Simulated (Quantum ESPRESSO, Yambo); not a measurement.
# A GW chain in Yambo: BeTe (F-43m), part 3 of 3

Wanted: ground state, empty states, screening and self-energy for BeTe (F-43m).

Quantum ESPRESSO 7.5 and Yambo 5.3.0; PBE and many-body steps on it, plane waves. Known limits of the many-body steps: not at the basis limit; exchange with frozen shells missing; no spin-orbit coupling; coarse k mesh.

So far. Step 3 (Bands along the symmetry lines): The gap is 1.864 eV, as in the run before at this level. Step 4 (Empty states on the mesh, 4×4×4 mesh, 121 bands): On this mesh the gap is 1.864 eV.

The database entry behind the starting cell differs from later determinations by our own check (an axis about 1.5 % short against later determinations), so it need not match the best structure at ambient conditions.

### Step 6. Screening and self-energy, 4×4×4 mesh, 121 bands, screening to 142.9 eV

Now the one-shot GW correction: screening in the RPA, then the self-energy of the levels asked for.

This step: G0W0 on PBE, plane waves, norm-conserving pseudopotentials.

File gw1.in:

```
HF_and_locXC
gw0
dyson
ppa
em1d
rim_cut
RandQpts= 1000000
RandGvec= 1 RL
EXXRLvcs= 76 Ry
VXCRLvcs= 304 Ry
Chimod= "HARTREE"
% BndsRnXp
 1 | 121 |
%
NGsBlkXp= 10.5 Ry
% LongDrXp
 1 | 1 | 1 |
%
% GbndRnge
 1 | 121 |
%
DysSolver= "n"
ExtendOut
PPAPntXp= 27.21138 eV
% QPkrange
 1 | 1 | 9 | 12 |
 7 | 7 | 9 | 12 |
%
```

Launch:

```bash
OMP_NUM_THREADS=1 mpirun -n 4 yambo -F gw1.in -J gw1 -C gw1 > gw1.log
```

The log of the run:

```text
 Yambo, version 5.3.0

 [02] CORE Variables Setup
 =========================

  [... cell, symmetries and grids as in the set-up ...]

  [02.05] Energies & Occupations
  ==============================

  [X] === General ===
  [X] Electronic Temperature                        :  0.000000  0.000000 [eV K]
  [X] Bosonic    Temperature                        :  0.000000  0.000000 [eV K]
  [X] Finite Temperature mode                       : no
  [X] El. density                                   :  0.47050E+24 [cm-3]
  [X] Fermi Level                                   :  8.437427 [eV]

  [X] === Gaps and Widths ===
  [X] Conduction Band Min                           :  1.864207 [eV]
  [X] Valence Band Max                              :  0.000000 [eV]
  [X] Filled Bands                                  :  10
  [X] Empty Bands                                   :   11  121
  [X] Direct Gap                                    :  3.605898 [eV]
  [X] Direct Gap localized at k                     :  1
  [X] Indirect Gap                                  :  1.864207 [eV]
  [X] Indirect Gap between kpts                     :   1   7
  [X] Last valence band width                       :  3.441678 [eV]
  [X] 1st conduction band width                     :  3.469896 [eV]

 [03] Transferred momenta grid and indexing
 ==========================================

 IBZ Q-points                                      :   8
 BZ  Q-points                                      :   64

 K/Q-points units:
 rlu = crystal or reduced units; cc = cartesian coordinates; iku = interal k-units

 Q [1]          [rlu]:  0.000000  0.000000  0.000000
 Q [2]          [rlu]: -0.61447E-17 -0.61447E-17  0.25000
 Q [3]          [rlu]:  0.12289E-16  0.12289E-16 -0.50000
 Q [4]          [rlu]:  0.22146E-16  0.25000      0.25000
 Q [5]          [rlu]: -0.24636E-16  0.25000      0.50000
 Q [6]          [rlu]:  0.12289E-16  0.25000     -0.25000
 Q [7]          [rlu]: -0.44291E-16 -0.50000     -0.50000
 Q [8]          [rlu]:  0.250000 -0.500000 -0.250000

 [04] Coloumb potential Random Integration (RIM)
 ===============================================

  [04.01] RIM initialization
  ==========================

  * Diagonal components only detected *

  8 x (sBL volume)        :  0.108090 [a.u.]
  sBZ random points       :  1000000
  Points outside the sBZ  :   7987327
  RL volume               :  0.864716 [a.u.]
  Integrated volume       :  0.866088 [a.u.]

  [04.02] RIM integrals
  =====================

  Gamma point sphere radius             :  0.086406 [a.u.]
  Points outside the sphere             :   799513
  [Int_sBZ(q=0) 1/q^2]*(Vol_sBZ)^(-1/3) =:  7.764325
                                 should be <:  7.795600

  Summary of Coulomb integrals for non-metallic bands |Q|[au] RIM/Bare

  Q [1] 0.100000E-4 0.995988 * Q [2] 0.259879 1.065884
  Q [4] 0.300083 1.064810 * Q [6] 0.424381 1.027704
  Q [5] 0.497631 1.020409 * Q [3] 0.519759 1.018308
  Q [7] 0.600166 1.014905 * Q [8] 0.671006 1.011860

 [05] Dipoles
 ============

  [05.01] Setup: observables and procedures
  =========================================

 [06] Dynamic Dielectric Matrix (PPA)
 ====================================

 [WR./gw1//ndb.pp]---------------------------------------------------------------
  Brillouin Zone Q/K grids (IBZ/BZ)                :    8   64    8   64
  RL vectors                                       :   3943 [WF]
  Coulomb cutoff potential                         : none
  Electronic Temperature                           :  0.000000 [K]
  Bosonic    Temperature                           :  0.000000 [K]
  PPA    diel. fun.  energies                      : Perdew, Burke & Ernzerhof(X)+Perdew, Burke & Ernzerhof(C)
  wavefunctions                                    : Perdew, Burke & Ernzerhof(X)+Perdew, Burke & Ernzerhof(C)
  Global Gauge                                     : length
  X matrix size                                    :  181
  X band range                                     :    1  121
  X e/h energy range                               : -1.000000 -1.000000 [eV]
  X Time ordering                                  : R
  X Hxc Kernel                                     : HARTREE
  X Drude frequency                                :  0.000000  0.000000
  X poles                                          :  100.0000 [o/o]
  RL vectors in the sum                            :   3943
  [r,Vnl] included                                 : yes
  Field direction                                  :  0.577350E-5  0.577350E-5  0.577350E-5
  BZ energy Double Grid                            : no
  BZ energy DbGd points                            : 0
  BZ Q point size factor                           : -1.000000
  X Optical Averaged directions                    : none

 [07] Local Exchange-Correlation + Non-Local Fock
 ================================================

 [VXC] Plane waves :  25749
 [EXS] Plane waves :   3215

 QP @ state[ 1 ] K range:  1  1
 QP @ state[ 1 ] b range:   9  12
 QP @ state[ 2 ] K range:   7   7
 QP @ state[ 2 ] b range:   9  12

 [xc] Functional : Perdew, Burke & Ernzerhof(X)+Perdew, Burke & Ernzerhof(C)
 [xc] LIBXC used to calculate xc functional
  PP Number of Atomic Species                      :  2
  NLCC RL compoments                               :  25749
  PP Number of Atomic Species                      :  2
  NLCC RL compoments                               :  25749

 [xc] E_xc :  -12.33430 [Ha]
      E_xc :  -24.66860 [Ry]

  Local XC kind (lXC) : Perdew, Burke & Ernzerhof(X)+Perdew, Burke & Ernzerhof(C)
  Non-Local XC kind (nlXC) : Hartree-Fock

  Corrections @ K [1] :  [eV]
 <9|nlXC|9> = -15.32537  0.10609E-16 <9|lXC|9> = -12.66958 -0.47204E-15
 <10|nlXC|10> = -15.32534  0.20540E-17 <10|lXC|10> = -12.66958  0.94409E-16
 <11|nlXC|11> = -5.826571  0.31644E-17 <11|lXC|11> = -10.43606  0.66023E-20
 <12|nlXC|12> = -5.826600 -0.34621E-17 <12|lXC|12> = -10.43606 -0.94414E-16

  Corrections @ K [7] :  [eV]
 <9|nlXC|9> = -14.87692  0.37092E-18 <9|lXC|9> = -11.44079  0.14455E-15
 <10|nlXC|10> = -14.87696 -0.53670E-18 <10|lXC|10> = -11.44079 -0.58006E-20
 <11|nlXC|11> = -5.042728 -0.48083E-17 <11|lXC|11> = -8.978120  0.64905E-16
 <12|nlXC|12> = -5.563484 -0.94015E-18 <12|lXC|12> = -9.758901 -0.47237E-16

 [08] Dyson equation: Newton solver
 ==================================

  [08.01] G0W0 (W PPA)
  ====================

  [  GW  ] Bands range     :    1  121
  [GW/PPA] G damping       :  0.100000 [eV]

  QP @ state[ 1 ] K range:  1  1
  QP @ state[ 1 ] b range:   9  12
  QP @ state[ 2 ] K range:   7   7
  QP @ state[ 2 ] b range:   9  12

   Sc/G bands                                       :    1  121
   Sc/G damping                                     :  0.100000 ev
   Sc bands terminator                              : no
   Sx RL components                                 :   3215

   QP @ state[ 1 ] K range                          :  1  1
   QP @ state[ 1 ] b range                          :   9  12
   QP @ state[ 2 ] K range                          :   7   7
   QP @ state[ 2 ] b range                          :   9  12
   GF energies kind                                 : Perdew, Burke & Ernzerhof(X)+Perdew, Burke & Ernzerhof(C)
   GF WF`s kind                                     : Perdew, Burke & Ernzerhof(X)+Perdew, Burke & Ernzerhof(C)
   Xs energies kind                                 : Perdew, Burke & Ernzerhof(X)+Perdew, Burke & Ernzerhof(C)
   Xs WF`s kind                                     : Perdew, Burke & Ernzerhof(X)+Perdew, Burke & Ernzerhof(C)

 [11] Game Over & Game summary
```

Numbers from this step:

| Item | Value |
| --- | --- |
| G0W0 gap on the points computed | 3.235 eV |
| starting gap on the mesh | 1.864 eV |
| k of the valence top | 0, 0, 0 |
| k of the conduction bottom | 0, -0.5, -0.5 |
| least direct G0W0 gap on the computed points | 5.248 eV |
| Z at the valence top | 0.8091 |
| Z at the conduction bottom | 0.8203 |

The gap on the mesh goes from 1.86 eV to 3.23 eV, a correction of +1.37 eV.

Limits: finite bands, cutoff and mesh; exchange with frozen shells missing; no spin-orbit coupling; coarse k mesh. v1 is the top filled band, c1 the lowest empty one. The levels before and after the correction (eV, zero at the valence-band top of each column):

```csv
,conduction bottom,valence top
Kohn-Sham,1.86,0.00
G0W0,3.23,0.00
```

```csv
,level,energy (eV)
Kohn-Sham,Γ v2-v1,0.000
Kohn-Sham,Γ c1-c2,3.606
Kohn-Sham,(0 -0.5 -0.5) v2-v1,-2.823
Kohn-Sham,(0 -0.5 -0.5) c1,1.864
Kohn-Sham,(0 -0.5 -0.5) c2,2.622
G0W0,Γ v2-v1,0.000
G0W0,Γ c1-c2,5.248
G0W0,(0 -0.5 -0.5) v2-v1,-2.844
G0W0,(0 -0.5 -0.5) c1,3.235
G0W0,(0 -0.5 -0.5) c2,4.152
```

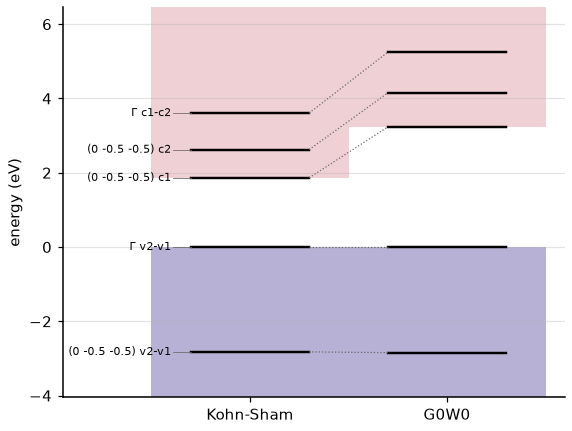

Levels before and after the correction. Shaded: valence and conduction bands.

### Step 7. Where the time went

Times are wall times on the hardware named with each run, good to a factor of about two.

```csv
step,time,memory (GiB)
ground state,5.1 s,0.23
bands along the symmetry lines,4.9 s,0.21
empty states on the mesh,7.6 s,0.33
```

### Step 8. Outcome

```
PBE gap              : 1.86 eV, indirect
G0W0 gap on the mesh : 3.23 eV
GW settings          : 4×4×4 mesh, 121 bands, screening to 142.9 eV, Godby-Needs plasmon pole
known limits         : not at the basis limit; exchange with frozen shells missing; no spin-orbit coupling; coarse k mesh
```

**Reading.** G0W0 moves the gap on the mesh from 1.86 eV to 3.23 eV (+1.37 eV), with Z of 0.81 and 0.82 at the edges. Only 2 of the mesh's irreducible points were corrected, so a valley elsewhere could overtake. The dearest step here is «screening and self-energy». Bands and cutoff are finite, so the gap is not at the basis limit. The miss can reach some tenths of an eV and take either sign; the mesh is an error of its own. In the G0W0 run levels were corrected at 2 k points alone, so a gap called «on the mesh» is the least over those, and an edge elsewhere would be missed. The 4×4×4 mesh is coarse for this cell, which bears on the long-range parts of exchange and screening. The norm-conserving file of at least one element keeps a d shell over frozen s and p shells of the same row. Exchange with those shells is missing from the self-energy, an error of 0.3 to 0.9 eV in cases checked, whose sign depends on which edge lies on those atoms. The many-body steps are scalar-relativistic: spin-orbit coupling is not in them.

[Paths, hosts, dates, memory and timing lines, banners, echoed tables and standing remarks are left out of the program output.]

[Logs are printed without paths, hosts, clocks, repeated set-up lines and the standing remarks that a program may print on its own settings, such as how far it seeks lower states.]

[Runs of the session that timed out or met a known fault of the program may be left out.]

[Hosts, paths, dates, database ids (printed as entryN), source tags and the programs' standing remarks are cut or masked in the printed files.]
